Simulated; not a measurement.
# Counting the atoms in a cell of Nb

Nb (space group Fm3̄m, No. 225); a = 4.212 Å. Cell and atoms were relaxed with r²SCAN.

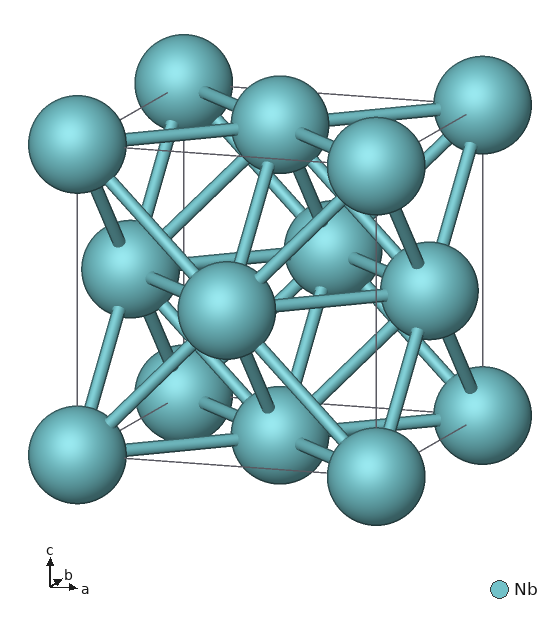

An atom on a face belongs half to this cell, one on an edge a quarter and one at a corner an eighth, since the neighbouring cells share it. That gives:

```
element        place  drawn  share of each  atoms
     Nb  at a corner      8            1/8      1
     Nb    on a face      6            1/2      3
```

So the cell holds 4 Nb.

Its volume is 74.72 Å³ and the atoms in it weigh 371.63 u, so the density is 371.63 × 1.6605 / 74.72 = 8.26 g/cm³.

Nb normally takes another structure (Im3̄m).

The underlying crystal structure is not the ambient form of Nb, or its cell was measured under non-ambient conditions.

Cost of the run (cell relaxation, r2SCAN, Nb, 1 atom, k-mesh 16×16×16, cutoff 500 eV): 5.9 s of wall time on 4 threads of Arm Neoverse V2, shared host.
